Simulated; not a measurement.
# Infrared spectrum of Be₂C from first principles

Be₂C in the cubic space group Fm3̄m, a = 4.328 Å. Zone-centre modes computed with PBE by linear response on a 4 × 4 × 4 mesh of wavevectors (a plane-wave cutoff of 420 eV and 12 × 12 × 12 k-points), at the computed lattice constants. Each line is drawn with a width of 6 cm⁻¹, chosen for the plot; the lines are those of transverse modes, and the longitudinal ones of polar modes lie higher.

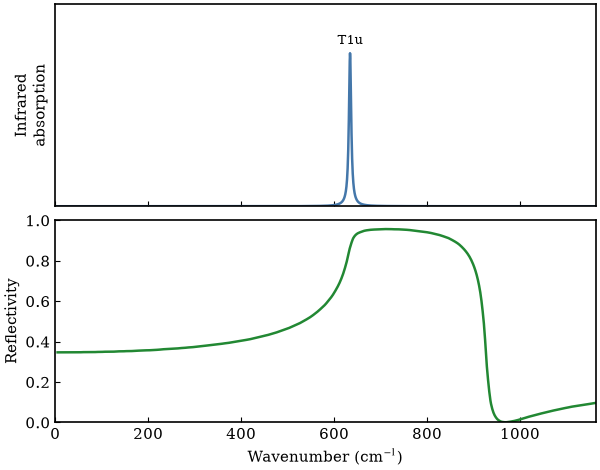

Of the 9 modes at the zone centre three are acoustic. The other 6 lie at two frequencies. Only the T1u mode at 634.3 cm⁻¹ shows in the infrared spectrum. The vibrations raise the dielectric constant from 6.98 (electrons alone) to 14.92. By the Lyddane–Sachs–Teller relation the longitudinal partner of the single infrared mode then lies at 928 cm⁻¹. More than 80 % of the light is reflected from about 630 to 895 cm⁻¹: the reststrahlen band. The reflectivity treats each mode as an oscillator whose damping is assumed to be 2 % of its frequency.

| frequency (cm⁻¹) | modes | symmetry | infrared (strongest = 100) |
| --- | --- | --- | --- |
| 634.3 | 3 | T1u | 100 |
| 695.7 | 3 | T2g | 0 |

The run (DFPT phonons, PBE, Be2C, 3 atoms, k-mesh 12×12×12, cutoff 420 eV, q-mesh 4×4×4) took 61 s on 4 threads of Arm Neoverse V1, shared host.
